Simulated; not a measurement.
# GaN (P6_3mc): SCF with error handling from a Python script

The task is an SCF with error handling, for GaN (P6_3mc).

Program: the Python package of the program. Level of theory: DFT PBE, plane waves, PAW. These are calculated values, not measurements.

## 1. The system

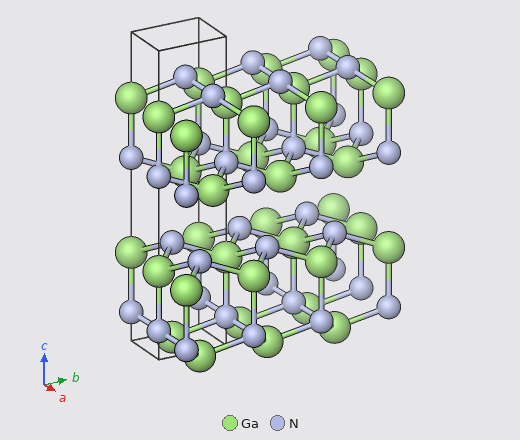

The starting structure, viewed slightly off an axis; gallium green, nitrogen light blue. 2×3×1 cells are drawn. Atoms on cell faces are repeated.

No structure file is read: the coordinates are typed or built in the script.

## 2. The script

gan_robust.py reads:

```python
"""Stop the SCF of GaN from a callback once the residual is small."""

import dft as az

xtal = (
    az.Lattice.from_parameters(3.21154, 3.21154, 10.35684, alpha=90, beta=90, gamma=120)
    .space_group(186)
    .atom("Ga", (0.0, 0.0, 0.28587))
    .atom("Ga", (1 / 3, 2 / 3, 0.53735))
    .atom("N", (1 / 3, 2 / 3, 0.84374))
    .atom("N", (0.0, 0.0, 0.59304))
)

setup = (
    xtal.calculation()
    .functional("PBE")
    .kpoints(6, 6, 2)
    .basis(450)
    .occupations(az.OccupationsMethod.FIXED)
)

token = az.CancelToken()


def watch(event):
    if event["event"] == "scf_iter":
        row = event["data"]
        print(f"iteration {row['iter']:2d}  Harris-Foulkes {row['harris_foulkes_ev']:.5f} eV  residual {row['dr2_ev']:.2e} eV")
        if row["dr2_ev"] < 1e-3:
            token.cancel()


try:
    setup.session().plan().execute(on_event=watch, cancel=token)
    print("finished before the stop was seen")
except az.CancelledError:
    print("stopped by the token")
```

## 3. The calls as engine input

The package turns the script's settings into the engine's input:

```yaml
crystal:
  lattice:
    a: 3.21154
    b: 3.21154
    c: 10.35684
    alpha: 90.0
    beta: 90.0
    gamma: 120.0
  space_group: 186
  atoms:
    - { symbol: Ga, position: [0.0, 0.0, 0.28587] }
    - { symbol: Ga, position: [0.3333333333333333, 0.6666666666666666, 0.53735] }
    - { symbol: "N", position: [0.3333333333333333, 0.6666666666666666, 0.84374] }
    - { symbol: "N", position: [0.0, 0.0, 0.59304] }
basis:
  ecutwfc: 450.0
kpoints:
  mp_grid:
    grid: [6, 6, 2]
hamiltonian:
  xc: pbe
scf:
  occupations:
    method: fixed
```

## 4. The run

Started as:

```console
$ python gan_robust.py
```

The program printed:

```text
iteration  1  Harris-Foulkes -16669.37378 eV  residual 1.18e-02 eV
iteration  2  Harris-Foulkes -16669.37242 eV  residual 1.13e-03 eV
iteration  3  Harris-Foulkes -16669.37263 eV  residual 3.65e-04 eV
stopped by the token
```

It took 1.4 s on 1 thread of Intel Xeon 6975P-C (Granite Rapids), shared host; peak memory 0.37 GiB.

## 5. The run's own record

The report of the run holds:

| item | value |
| --- | --- |
| SCF cycles in all | 3 |
| bands | 44 |

## 6. What came out

```
          quantity  value
runs of the engine      1
```

**Reading.** The run did not converge, so its numbers aren't properties of the system. Absolute energies stand on the zero of these potentials, so only differences at equal settings mean something. A total without «per atom» is that of the cell as typed. The structure comes from a database of computed cells and needn't be a stable or known phase.
